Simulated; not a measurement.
## C_i (6-fold void) in C (Fd-3m), charge +1

Wanted: the geometry of C_i (6-fold void) at charge +1 in C (Fd-3m), and the states that it brings. We take a cell of 54 host atoms with 1 C put in.

Program: an electronic-structure code. Level of theory: plane-wave PAW DFT, PBEsol; relaxation and single points of a defect supercell at fixed charge in a uniform background. Results are calculated unless marked as measured.

### 1. The starting structure

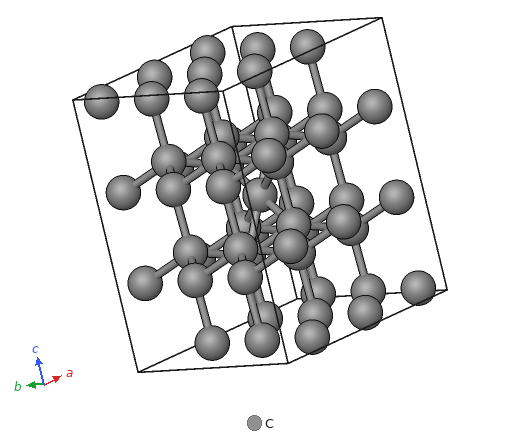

Start, viewed slightly off an axis; carbon grey. Bonds to atoms that aren't drawn are left out.

The cell holds 55 atoms: 55 C. Cell: a = 7.539 Å, b = 7.539 Å, c = 7.539 Å, α = 60.0°, β = 60.0°, γ = 60.0°. It derives from C (space group Fd-3m). Nearest the centre at fractional (0.708, 0.208, 0.208): C55 at 0.00 Å, C38 at 1.47 Å, C39 at 1.47 Å, C43 at 1.47 Å, C44 at 1.47 Å, C40 at 1.47 Å, C45 at 1.47 Å, C26 at 2.31 Å. The cell carries charge +1.

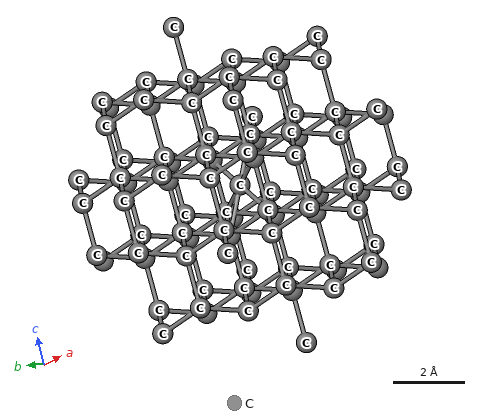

The atoms within 5 Å of the centre.

As a file:

```xyz
55
Lattice="0.0000 5.3306 5.3306 5.3306 0.0000 5.3306 5.3306 5.3306 0.0000" Properties=species:S:1:pos:R:3 pbc="T T T"
C     0.0000    0.0000    0.0000
C     0.8884    0.8884    0.8884
C     1.7769    1.7769    0.0000
C     2.6653    2.6653    0.8884
C     3.5538    3.5538    0.0000
C     4.4422    4.4422    0.8884
C     1.7769    0.0000    1.7769
C     2.6653    0.8884    2.6653
C     3.5538    1.7769    1.7769
C     4.4422    2.6653    2.6653
C     5.3306    3.5538    1.7769
C     6.2191    4.4422    2.6653
C     3.5538    0.0000    3.5538
C     4.4422    0.8884    4.4422
C     5.3306    1.7769    3.5538
C     6.2191    2.6653    4.4422
C     7.1075    3.5538    3.5538
C     7.9960    4.4422    4.4422
C     0.0000    1.7769    1.7769
C     0.8884    2.6653    2.6653
C     1.7769    3.5538    1.7769
C     2.6653    4.4422    2.6653
C     3.5538    5.3306    1.7769
C     4.4422    6.2191    2.6653
C     1.7769    1.7769    3.5538
C     2.6653    2.6653    4.4422
C     3.5538    3.5538    3.5538
C     4.4422    4.4422    4.4422
C     5.3306    5.3306    3.5538
C     6.2191    6.2191    4.4422
C     3.5538    1.7769    5.3306
C     4.4422    2.6653    6.2191
C     5.3306    3.5538    5.3306
C     6.2191    4.4422    6.2191
C     7.1075    5.3306    5.3306
C     7.9960    6.2191    6.2191
C     0.0000    3.5538    3.5538
C     0.8884    4.4422    4.4422
C     1.7769    5.3306    3.5538
C     2.6653    6.2191    4.4422
C     3.5538    7.1075    3.5538
C     4.4422    7.9960    4.4422
C     1.7769    3.5538    5.3306
C     2.6653    4.4422    6.2191
C     3.5538    5.3306    5.3306
C     4.4422    6.2191    6.2191
C     5.3306    7.1075    5.3306
C     6.2191    7.9960    6.2191
C     3.5538    3.5538    7.1075
C     4.4422    4.4422    7.9960
C     5.3306    5.3306    7.1075
C     6.2191    6.2191    7.9960
C     7.1075    7.1075    7.1075
C     7.9960    7.9960    7.9960
C     2.2211    4.8864    4.8864
```

Screening for the image-charge correction: ε∞ = 5.87, ε0 = 5.87, from a response run on this crystal (DFPT, PBEsol) at that run's own cell.

The cell's shortest repeat is 7.5 Å.

The run is spin-polarised, with the moment locked to 1 μB.

### 2. Relaxation, PBEsol

Random displacements of about 0.05 Å break the site symmetry at the start, so that the relaxation can reach a distorted minimum if there is one. Forces are taken on a 2×2×2 shifted mesh. The cell holds 1 electron fewer than the neutral one, with a uniform background that keeps it neutral on the whole. The electron count is odd, so at least one spin is unpaired; this run locks the moment at 1 μB.

Input file qp1_M1.relax/input.yaml:

```yaml
crystal:
  lattice:
    - [0.0, 1.77688093, 1.77688093]
    - [1.77688093, 0.0, 1.77688093]
    - [1.77688093, 1.77688093, 0.0]
  atoms:
    - { symbol: C, position: [0.0, 0.0, 0.0] }
    - { symbol: C, position: [0.25, 0.25, 0.25] }
  supercell: [3, 3, 3]
  defects:
    - { interstitial: { symbol: C, position: [0.708333, 0.208333, 0.208333] } }
total_charge: 1
basis:
  ecutwfc: 420
  xc_grid: 2
hamiltonian:
  xc: pbesol
  pseudopotentials: { kind: paw, paw: { folder: soft_1 }, xc_functional: pbe }
kpoints:
  mp_grid: { grid: [2, 2, 2], shift: [0.5, 0.5, 0.5] }
magnetization:
  spin_polarized: true
  initial_magnetization: 1
  spin_locking: { lock_magnetization: hard }
scf:
  occupations: { method: fixed }
  max_iter: 60
output:
  forces: true
  charged_corrections: { epsilon: 5.87, static_epsilon: 5.87 }
relax:
  f_tol: 0.02
  max_steps: 80
  random_displacement: { amplitude: 0.05, seed: 5689 }
checkpoint:
  write: "../qp1_M1.relax.run"
  compress: false
  write_wavefunctions: true
  write_every: 100000
```

The run is started by

```bash
$ dft run input.yaml --threads 4 --pin off --max-ram 15073MiB --backend cpu --events-out ev --progress --plain --runs-dir out
```

Numbers of over 12 decimals in the logs are rounded to 6 here.

What it wrote:

```text
[... repeated set-up lines and file paths are left out, and long positions are rounded to six places ...]
Engine: dft, x86_64-unknown-linux-gnu
Pseudopotentials: kind: paw
Pseudopotential: C, paw, valence charge 4, recommended cutoff 420 eV (normal), soft_1/C.paw
Functional definition: PBEsol
  exchange = pbesol_x
  correlation = pbesol_c
Crystal: 55 atoms, lattice volume = 302.948 Å³
Basis set: ecut = 420 eV, 5961 PW (Γ), exchange–correlation on 108×108×108 points (8 copies of the dense FFT grid, shifted against one another)
Bands: 165, of which v1, the nominal top of the filled ones, is band 110 counted from 1 (109 counted from 0)
Symmetry: 1 space group operations
k-points: 4 of 8 (time reversal used)
Non-local potential: C, projectors of the file, l = 0: 2, l = 1: 2, l = 2: 1
PAW form: soft (Blöchl's): semilocal exchange-correlation on the pseudo side does not see the compensation charge
PAW frozen core: C, regenerated for the run's functional, and the local potential with it (the file was generated under x = pbe(κ = 0.804, μ = 0.219515), c = pbe(β = 0.066725))
PAW one-centre angular grid: C, 110 points (default); XC on 64 Gauss nodes
Initial density: superposition of atomic densities (chi_scale 0.1, normalization cell)
Starting moments: Σ|m| = 1 μB on 55 of 55 sites
Initial wavefunctions: pseudopotential atomic-orbital guess
Functional: x = pbesol(κ = 0.804, μ = 0.123457), c = pbesol(β = 0.046)
SCF iter   1: F=—  HF=-13575.378133 eV  |F-HF|=—  |Δ(HF+E_count)|=         —  Δρ=7.06e-2 (↑7.06e-2 ↓7.02e-2)  dr2=4.29e1  dr2_m=8.50e-2  M=1.000 μB ∫|m|=1.000 μB  β_m=0.30  ethr=3.10e-3  ⟨swp⟩=4.8  Hψ=4544  notcnv=0  defer=424
preconditioner: auto → Resta (q_TF=auto, 2.585 Å⁻¹)  ε∞=4.4  [insulator: Δε(μ)=0.295 eV  Ē_g=17.230 eV  n_scr=88 (ndim 8)  ℏωp=31.6 eV  f_vac=0.000  ε∞_Penn≈4.4]
spin=Collinear: Resta preconditioning applied to the charge; magnetization (m = ρ↑ − ρ↓) channel mixes plain (no charge-response kernel on spin).
SCF iter   2: F=—  HF=-13567.610282 eV  |F-HF|=—  |Δ(HF+E_count)|=    7.77e0  Δρ=5.09e-2 (↑5.09e-2 ↓5.09e-2)  dr2=2.26e1  dr2_m=4.00e-2  M=1.000 μB ∫|m|=1.000 μB  β_m=0.65  ethr=3.10e-3  ⟨swp⟩=3.0  Hψ=2280  notcnv=0  defer=424
SCF iter   3: F=—  HF=-13558.880181 eV  |F-HF|=—  |Δ(HF+E_count)|=    8.73e0  Δρ=3.99e-3 (↑3.99e-3 ↓3.90e-3)  dr2=1.01e-1  dr2_m=5.20e-4  M=1.000 μB ∫|m|=1.022 μB  β_m=0.72  ethr=3.10e-3  ⟨swp⟩=3.0  Hψ=1854  notcnv=0  defer=428
SCF iter   4: F=—  HF=-13558.926570 eV  |F-HF|=—  |Δ(HF+E_count)|=   4.64e-2  Δρ=1.57e-3 (↑1.57e-3 ↓1.46e-3)  dr2=1.53e-2  dr2_m=1.76e-4  M=1.000 μB ∫|m|=1.026 μB  β_m=0.82  ethr=4.60e-5  ⟨swp⟩=3.1  Hψ=1932  notcnv=0  defer=428
SCF iter   5: F=—  HF=-13558.936065 eV  |F-HF|=—  |Δ(HF+E_count)|=   9.49e-3  Δρ=3.84e-4 (↑3.84e-4 ↓2.88e-4)  dr2=1.54e-3  dr2_m=3.71e-5  M=1.000 μB ∫|m|=1.028 μB  β_m=0.77  ethr=7.01e-6  ⟨swp⟩=3.0  Hψ=1566  notcnv=0  defer=428
SCF iter   6: F=—  HF=-13558.936023 eV  |F-HF|=—  |Δ(HF+E_count)|=   4.20e-5  Δρ=7.54e-5 (↑7.49e-5 ↓7.54e-5)  dr2=3.90e-5  dr2_m=3.35e-7  M=1.000 μB ∫|m|=1.028 μB  β_m=0.81  ethr=7.01e-7  ⟨swp⟩=2.1  Hψ=1627  notcnv=0  defer=428
SCF iter   7: F=-13558.936051 eV  HF=-13558.936050 eV  |F-HF|=8.36e-7  |Δ(HF+E_count)|=   2.72e-5  Δρ=2.14e-5 (↑2.14e-5 ↓2.07e-5)  dr2=2.62e-6  dr2_m=1.97e-8  M=1.000 μB ∫|m|=1.028 μB  ethr=4.57e-9  ⟨swp⟩=4.0  Hψ=3585  notcnv=0
SCF 1 converged in 7 iterations: F = -13558.936051 eV  dr2 = 2.62e-6
  greatest PAW one-centre occupation: 0.745 electrons in one spin orbital (limit 2), on the C atom at site 54 (counted from 0), in its partial waves of l = 0
relax step   1: F+E_penalty+E_count = -13558.93605089 eV  Δ(F+E_penalty+E_count) = +0.000e0 eV  max|allowed force component| = 9.266e0 eV/Å  Δτ_max = 0.0000 Å  (7 SCF iters, dr2 threshold 1.00e-5 eV, accepted)
[... the SCF cycles and remarks between the steps are left out from here to the last step ...]
relax step   2: F+E_penalty+E_count = -13563.81009006 eV  Δ(F+E_penalty+E_count) = -4.874e0 eV  max|allowed force component| = 5.067e0 eV/Å  Δτ_max = 0.0776 Å  (5 SCF iters, dr2 threshold 1.00e-4 eV, accepted)
relax step   3: F+E_penalty+E_count = -13566.09214235 eV  Δ(F+E_penalty+E_count) = -2.282e0 eV  max|allowed force component| = 4.645e0 eV/Å  Δτ_max = 0.2000 Å  (6 SCF iters, dr2 threshold 1.00e-4 eV, accepted)
relax step   4: F+E_penalty+E_count = -13567.00123513 eV  Δ(F+E_penalty+E_count) = -9.091e-1 eV  max|allowed force component| = 4.642e0 eV/Å  Δτ_max = 0.2000 Å  (7 SCF iters, dr2 threshold 1.00e-4 eV, accepted)
relax step   5: F+E_penalty+E_count = -13568.36470405 eV  Δ(F+E_penalty+E_count) = -1.363e0 eV  max|allowed force component| = 2.768e0 eV/Å  Δτ_max = 0.2000 Å  (7 SCF iters, dr2 threshold 1.00e-4 eV, accepted)
relax step   6: F+E_penalty+E_count = -13569.56963672 eV  Δ(F+E_penalty+E_count) = -1.205e0 eV  max|allowed force component| = 1.359e0 eV/Å  Δτ_max = 0.2000 Å  (9 SCF iters, dr2 threshold 1.00e-4 eV, accepted)
relax step   7: F+E_penalty+E_count = -13569.87773922 eV  Δ(F+E_penalty+E_count) = -3.081e-1 eV  max|allowed force component| = 3.713e-1 eV/Å  Δτ_max = 0.1475 Å  (9 SCF iters, dr2 threshold 1.00e-4 eV, accepted)
relax step   8: F+E_penalty+E_count = -13569.88975328 eV  Δ(F+E_penalty+E_count) = -1.201e-2 eV  max|allowed force component| = 2.249e-1 eV/Å  Δτ_max = 0.0195 Å  (8 SCF iters, dr2 threshold 1.03e-5 eV, accepted)
relax step   9: F+E_penalty+E_count = -13569.88849442 eV  Δ(F+E_penalty+E_count) = +1.259e-3 eV  max|allowed force component| = 2.366e-1 eV/Å  Δτ_max = 0.0129 Å  (6 SCF iters, dr2 threshold 3.77e-6 eV, rejected (line search))
relax step  10: F+E_penalty+E_count = -13569.89287677 eV  Δ(F+E_penalty+E_count) = -3.123e-3 eV  max|allowed force component| = 2.844e-2 eV/Å  Δτ_max = 0.0059 Å  (9 SCF iters, accepted)
relax step  11: F+E_penalty+E_count = -13569.89290938 eV  Δ(F+E_penalty+E_count) = -3.261e-5 eV  max|allowed force component| = 2.738e-2 eV/Å  Δτ_max = 0.0008 Å  (8 SCF iters, accepted)
SCF iter   1: F=—  HF=-13569.893114 eV  |F-HF|=—  |Δ(HF+E_count)|=         —  Δρ=3.60e-5 (↑3.60e-5 ↓3.44e-5)  dr2=1.28e-5  dr2_m=1.13e-7  M=1.000 μB ∫|m|=1.036 μB  β_m=0.30  ethr=6.17e-8  ⟨swp⟩=4.0  Hψ=2384  notcnv=0  defer=401
SCF iter   2: F=—  HF=-13569.892936 eV  |F-HF|=—  |Δ(HF+E_count)|=   1.78e-4  Δρ=2.30e-5 (↑2.30e-5 ↓2.24e-5)  dr2=4.38e-6  dr2_m=4.52e-8  M=1.000 μB ∫|m|=1.036 μB  β_m=0.49  ethr=5.86e-9  ⟨swp⟩=1.0  Hψ=1384  notcnv=0  defer=401
SCF iter   3: F=—  HF=-13569.892935 eV  |F-HF|=—  |Δ(HF+E_count)|=   1.17e-6  Δρ=1.49e-5 (↑1.49e-5 ↓6.81e-6)  dr2=1.14e-6  dr2_m=9.76e-8  M=1.000 μB ∫|m|=1.036 μB  β_m=0.44  ethr=2.00e-9  ⟨swp⟩=2.0  Hψ=1562  notcnv=0  defer=401
iter 4 did not close the SCF: its close was put off for a magnetic moment that had not settled (scf_convergence_deferred on its scf_iter line)
SCF iter   4: F=-13569.892935 eV  HF=-13569.892935 eV  |F-HF|=3.34e-8  |Δ(HF+E_count)|=   1.37e-7  Δρ=3.27e-6 (↑3.27e-6 ↓2.63e-6)  dr2=7.16e-8  dr2_m=4.13e-9  M=1.000 μB ∫|m|=1.036 μB  β_m=0.54  ethr=4.57e-11  ⟨swp⟩=2.4  Hψ=3906  notcnv=0
iter 5 did not close the SCF: its close was put off for a magnetic moment that had not settled (scf_convergence_deferred on its scf_iter line)
SCF iter   5: F=-13569.892935 eV  HF=-13569.892935 eV  |F-HF|=6.25e-9  |Δ(HF+E_count)|=   9.82e-9  Δρ=1.24e-6 (↑1.24e-6 ↓7.38e-7)  dr2=1.13e-8  dr2_m=8.98e-10  M=1.000 μB ∫|m|=1.036 μB  β_m=0.65  ethr=3.27e-11  ⟨swp⟩=1.4  Hψ=3175  notcnv=0
SCF iter   6: F=-13569.892935 eV  HF=-13569.892935 eV  |F-HF|=6.91e-11  |Δ(HF+E_count)|=   1.21e-9  Δρ=2.74e-7 (↑2.74e-7 ↓1.71e-7)  dr2=3.37e-10  dr2_m=5.65e-11  M=1.000 μB ∫|m|=1.036 μB  ethr=5.14e-12  ⟨swp⟩=1.0  Hψ=2959  notcnv=0
SCF 12 converged in 6 iterations: F = -13569.892935 eV  dr2 = 3.37e-10
relax step  12: F+E_penalty+E_count = -13569.89293475 eV  Δ(F+E_penalty+E_count) = -2.537e-5 eV  max|allowed force component| = 7.862e-3 eV/Å  Δτ_max = 0.0003 Å  (6 SCF iters, accepted)
NSCF: frozen V_eff on 4 k-points
the band table was solved once a step of the walk had ended and its energy, with any forces and stress, was formed, with the checks that follow a solve (6929 applications of the Hamiltonian). They found nothing against the state; [...]
SCF converged after 6 iterations
Stability checked in part: among states of this total moment the steps that led to this state did not find it unstable. No probe was made; neither looks for a lower state of another moment (fixed_total_moment; see scf.lower_state_search)
Magnetization: 1.0000 μB (110.0000 up, 109.0000 down)
Absolute magnetization: 1.0371 μB (∫|ρ↑−ρ↓|, with the PAW one-centre terms)
Spin contamination: 0.0061 ħ² per cell (⟨S²⟩ above its minimum at these occupations)
Per-site moments (μB) at R_I (Å): [(0.000116541, 0.632796), (0.000774533, 0.635719), (0.000157041, 0.632621), [... 52 left out ...]
Free energy (F): -13569.892935 eV
Harris-Foulkes:  -13569.892935 eV  (|F-HF|=6.91e-11)
Internal energy: -13569.892935 eV  (E = F + TS)
E sigma→0 (E₀):  -13569.892935 eV
Fermi energy:    15.048640 (↑ 15.048640, ↓ 13.458594) eV
--- Per-component energies (eV) ---
  E_band       = 1012.129550
  E_kinetic    = 4965.961183
  E_local      = -3013.661175  (includes V_loc(G=0)·N_el)
  E_nonlocal   = 1272.193781
  E_hartree    = 725.557680
  E_xc         = -2608.200493
  E_vxc        = -3231.037065  (∫ρ·V_xc dr)
  E_paw        = -5286.767505  (= ΣΔE_a)
  E_vpaw       = -432.443615  (= ΣTr[D̂ρ^β])
  E_aug_tail   = 0.001096  (compensation charges beyond the density's cutoff)
  E_ewald      = -9626.138028
  E_core_change = 1.160527  (= ΣΔE_core)
  E_smearing   = -0.000000  (= −TS)
  E_closure    = -0.000000  (closes the sum)
  E_deformation_potential = 22.212127  (in the stress; not in F)
  Σ components = -13569.892935   (vs F -13569.892935, Δ=0.00e0)
--- Forces (eV/Å), atoms counted from 1 ---
  atom   1  C      0.00005031     0.00016088    -0.00009473
  atom   2  C      0.00058105     0.00014615     0.00046958
  [... 19 atoms left out ...]
  atom  22  C      0.00018234    -0.00005542    -0.00007655
  [... 3 atoms left out ...]
  atom  26  C     -0.00065306     0.00022426     0.00018781
  [... 11 atoms left out ...]
  atom  38  C     -0.00041431    -0.00007784    -0.00013837
  atom  39  C     -0.00060867     0.00005925    -0.00023110
  atom  40  C     -0.00044067    -0.00017123     0.00080439
  [... 2 atoms left out ...]
  atom  43  C      0.00049769     0.00043422    -0.00055844
  atom  44  C     -0.00028205     0.00786189    -0.00184583
  atom  45  C      0.00189065    -0.00073639     0.00027281
  [... 9 atoms left out ...]
  atom  55  C     -0.00075849    -0.00531068    -0.00027000
  max |Σ_I F_I| component: 1.15e-5 eV/Å
--- Charged-cell corrections in eV (Makov–Payne, q = +1.000 e, ε = 5.870) ---
  F (periodic)     = -13569.892935  (uncorrected; the corrections below are reported, never added to it)
  E_corr1          = +0.527473  (monopole, q²α_M/2εL)
  F Makov-Payne    = -13569.365462  (F + E_corr1; no measured alignment; for a localised charge, not one spread in a band: unchecked)
  no potential alignment in this run, which stands beside a crystal: run the host's input off dft write-host-input, and read the two finished runs by dft place-levels (neither reads a slab, a wire or a sheet, whose cell leaves a vacuum)
--- Band table (eV; the first three rows and the last of 8) ---
  k-point 0 ↑: bands = ["-8.1262", "-6.6353", "-5.8437", "-5.5238", [... 157 left out ...] "24.6783", "24.9908", "25.0527", "25.1257"]
  k-point 1 ↑: bands = ["-7.7316", "-7.0741", "-6.4793", "-5.8942", [... 157 left out ...] "24.1084", "24.2285", "24.2528", "24.3057"]
  [... further k-points left out ...]
--- Relaxed structure (12 steps of the walk, 11 accepted, 0 SCFs on fresh bases) ---
  F+E_penalty+E_count = -13569.89293475 eV   max|allowed force component| = 7.862e-3 eV/Å
  atoms:
    - { symbol: C, position: [-0.002100, -0.002566, 0.002602] }
    - { symbol: C, position: [0.080211, 0.084044, 0.084034] }
    [... 19 atoms left out ...]
    - { symbol: C, position: [0.412903, 0.076113, 0.422404] }
    [... 3 atoms left out ...]
    - { symbol: C, position: [0.406516, 0.409248, 0.090259] }
    [... 11 atoms left out ...]
    - { symbol: C, position: [0.747064, 0.067100, 0.090053] }
    - { symbol: C, position: [0.663185, -0.011681, 0.341093] }
    - { symbol: C, position: [0.745978, 0.069696, 0.427922] }
    [... 2 atoms left out ...]
    - { symbol: C, position: [0.651575, 0.308378, 0.010484] }
    - { symbol: C, position: [0.808977, 0.472411, 0.026187] }
    - { symbol: C, position: [0.645466, 0.314554, 0.363319] }
    [... 9 atoms left out ...]
    - { symbol: C, position: [0.689022, 0.352168, 0.146280] }
```

Run time: 94 s. Hardware: 4 threads of Intel Xeon Platinum 8375C at 2.90GHz (Ice Lake), shared host; peak memory 1.6 GiB.

The steps of the relaxation:

```csv
step,energy less that of the first step (eV),largest force component (eV/Å)
1,0.0000,9.2655
2,-4.8740,5.0669
3,-7.1561,4.6448
4,-8.0652,4.6420
5,-9.4287,2.7678
6,-10.6336,1.3591
7,-10.9417,0.3713
8,-10.9537,0.2249
9,-10.9524,0.2366
10,-10.9568,0.0284
11,-10.9569,0.0274
12,-10.9569,0.0079
```

Relaxation step 9 was tried and not accepted.

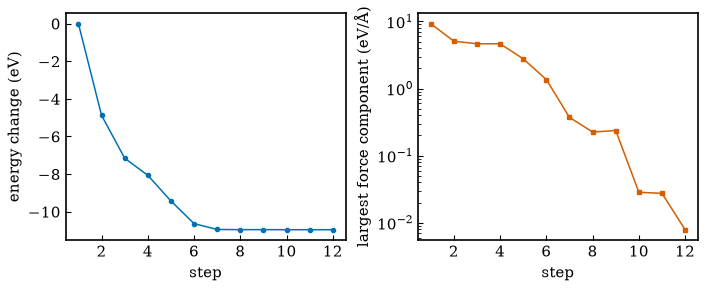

Energy and largest force along the relaxation.

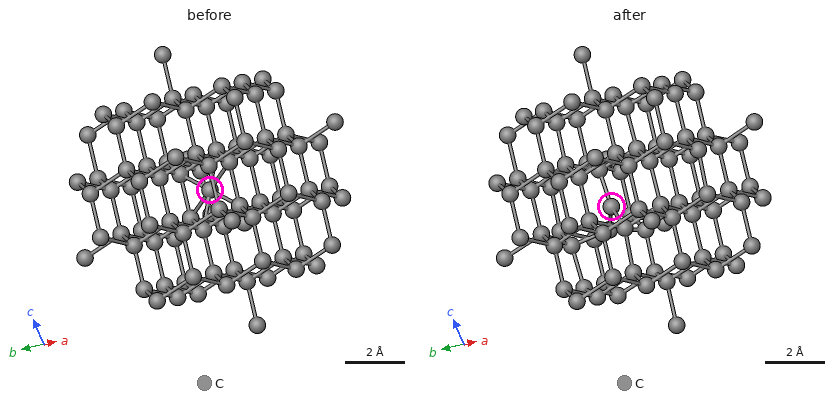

Before and after: the atoms that start within 5 Å of the centre. C55, which moves most, is ringed if it is among them.

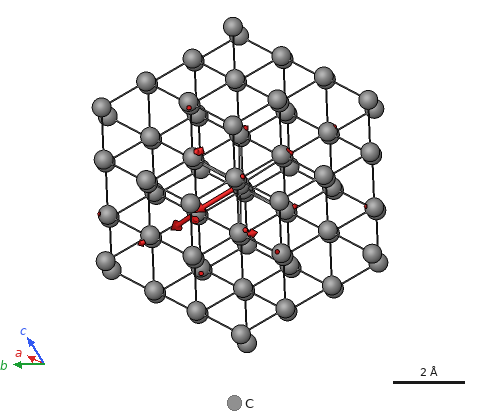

Displacements in the relaxation from the typed sites near the centre, exaggerated, the mean shift taken out; the longest in the cell stands for 0.91 Å.

The atoms that moved most (Å, from the sites as typed, ahead of the random displacement, the mean shift of all atoms taken out):

```
atom      dx      dy      dz  length
 C55   0.436  -0.436   0.668   0.909
 C44  -0.008   0.007   0.616   0.616
 C43  -0.077  -0.027  -0.209   0.225
 C45   0.060   0.044  -0.209   0.222
  C7  -0.075   0.044   0.161   0.183
 C49   0.060  -0.028   0.161   0.174
 C38  -0.051   0.018  -0.098   0.112
 C28   0.034  -0.002  -0.097   0.103
```

The largest force component ends at 0.0079 eV/Å, within the tolerance of 0.02 eV/Å. The energy fell by 10.96 eV, counted from the randomly displaced start.

Neighbours of C55 at the end:

```csv
atom,distance (Å)
C44,1.280
C43,1.399
C45,1.399
C26,2.168
C7,2.169
C40,2.169
C49,2.170
C28,2.185
C38,2.185
```

Among the bonds that opened: C44–C43 1.54 to 2.17 Å; C44–C45 1.54 to 2.17 Å.

(Part 1 of 2 ends here.)

[Logs are printed without paths, hosts, clocks, repeated set-up lines and the standing remarks that a program may print on its own settings, such as how far it seeks lower states.]

[Hosts, paths, dates, database ids (printed as entryN), source tags and the programs' standing remarks are cut or masked in the printed files.]

[A defect's name tells the site on which it was built; relaxed atoms can leave that site.]

[For some hosts the program warned that the k-mesh of the response run may be too coarse for force constants and the static dielectric constant; such warnings are not shown here.]
